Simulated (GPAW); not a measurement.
# Band structure of ZnCdS₂

ZnCdS₂ in the trigonal space group P3m1, a = 4.011 Å and c = 6.631 Å. These bands were computed with LDA in GPAW (a plane-wave cutoff of 600 eV). Dots are the computed points. Zero is the top of the valence band.

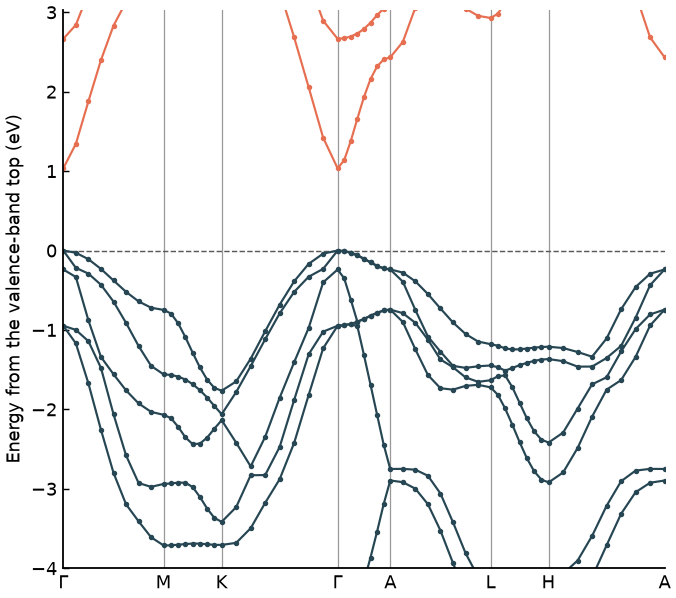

Both band edges lie at Γ on this path. The smallest gap on the path, 1.03 eV, is a vertical one to within 0.01 eV. Gaps from LDA tend to fall short of measured ones, often by a third or more. Spin–orbit coupling isn't included. The structure is taken as given: this run doesn't tell whether it is the form that the compound takes at room conditions.

Measured cost of this study's runs, whether or not they are used above (GPAW, LDA, ZnCdS2, 4 atoms, cutoff 600 eV), all on 4 MPI ranks of Arm Neoverse V1, shared host:

| run | k-mesh | wall time |
| --- | --- | --- |
| SCF | 6×6×4 | 13 s |
| bands | – | 34 s |

Each time is that of one step. Some steps read the files of earlier runs, which need not all be listed here.
